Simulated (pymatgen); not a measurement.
# X-ray and neutron powder patterns of Li₅In₄

Li₅In₄ in the trigonal space group P3̄m1, with a = 4.746 Å and c = 8.843 Å (computed by DFT). Both patterns were computed from this one structure by kinematic theory, for Cu Kα₁ radiation (1.5406 Å) and neutrons of 1.5402 Å (nuclear scattering alone). The axis Q = 4π sin θ/λ doesn’t depend on the wavelength, so lines of the same planes stand at the same place.

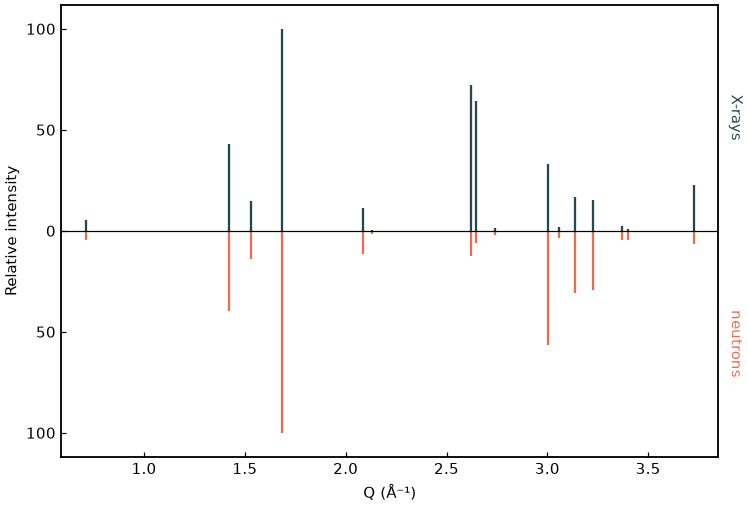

(011), at d = 3.727 Å, is the strongest line with both in the range shown. (013) goes from 72 % with X-rays to 13 % with neutrons. X-rays scatter from electrons, so In with 49 of them outweighs Li with 3, and the atoms' scattering falls off towards high Q. Neutrons scatter from nuclei, without such a fall-off, and with scattering lengths that have nothing to do with the number of electrons: 4.1 fm for In and −1.9 fm for Li. The negative sign of Li means a phase opposite to that of the other nuclei. The X-ray pattern was computed with B factors of 0.6 to 0.8 Å², the neutron pattern with the atoms at rest. Both patterns are scaled to their strongest line in the range shown; lines under about 0.5 % are missing. The run says nothing on whether this crystal structure is the stable one.

Wall times of the underlying runs (pymatgen, Li5In4), all on 1 thread of Arm Neoverse N1, shared host:

| run | wall time |
| --- | --- |
| X-ray powder pattern | 2.2 s |
| neutron powder pattern | 2.2 s |
